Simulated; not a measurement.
# Phonons of BP, coloured by their Grüneisen parameters

BP, cubic, space group F4̄3m (No. 216), a = 4.505 Å. Phonons computed with PBE+D3(BJ) in Quantum ESPRESSO and phonopy by finite displacements in a 3 × 3 × 3 supercell (a plane-wave cutoff of 544 eV and 9 × 9 × 9 k-points for the unit cell).

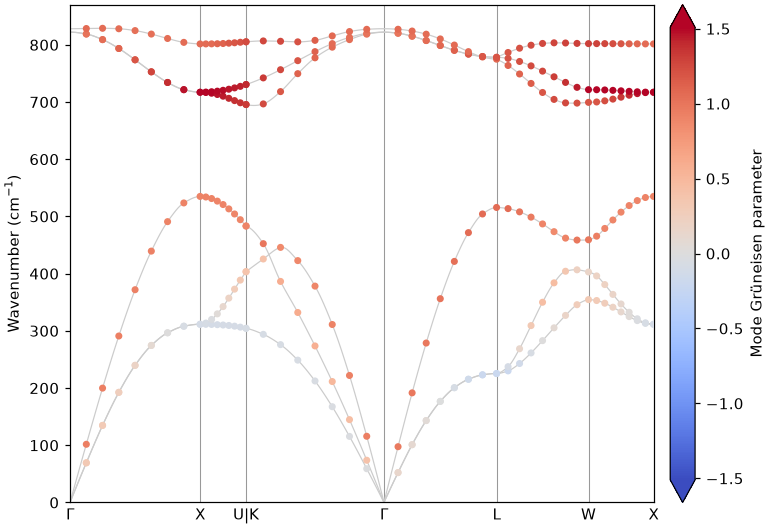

The Grüneisen parameter of a mode, −d ln ω / d ln V, tells how its frequency responds to a change of volume; here it comes from phonons at 98.5 and 101.5 % of the volume. Apart from Γ itself it runs on this path from −0.21 (at L, 225 cm⁻¹) to 1.51 (at X, 717 cm⁻¹). 15 % of the points are negative: these modes stiffen as the crystal expands, and where they dominate, at low temperature, they can make it contract on heating.

Measured cost of this study's runs, whether or not they are used above (PBE+D3(BJ), BP, cutoff 40 Ry), on shared hosts:

| program | run | atoms | k-mesh | supercell | hardware | runs | wall time |
| --- | --- | --- | --- | --- | --- | --- | --- |
| Quantum ESPRESSO's pw.x | SCF | 2 | 6×6×6 | – | 8 MPI ranks of Arm Neoverse V2 | 1 | 1.2 s |
| Quantum ESPRESSO's pw.x | cell relaxation | 2 | 10×10×10 | – | 8 MPI ranks of Arm Neoverse V2 | 1 | 3.8 s |
| Quantum ESPRESSO's pw.x | SCF | 2 | 12×12×12 | – | 8 MPI ranks of Arm Neoverse V2 | 6 | 1.7 to 1.8 s each |
| Quantum ESPRESSO's d3hess.x | Hessian of the dispersion term | 2 | 12×12×12 | – | 1 thread of Arm Neoverse V2 | 6 | 1.9 to 2.1 s each |
| Quantum ESPRESSO's ph.x | phonons by linear response | 2 | 12×12×12 | – | 8 MPI ranks of Arm Neoverse V2 | 6 | 14 to 15 s each |
| Quantum ESPRESSO's pw.x | SCF | 54 in the unit cell | 3×3×3 | 3×3×3 | 4 MPI ranks of Arm Neoverse V2 | 7 | 8.3 to 12 min each |

Each time is that of one step. Some steps read the files of earlier runs, which need not all be listed here.

[This study's Quantum ESPRESSO runs used version 7.5.]
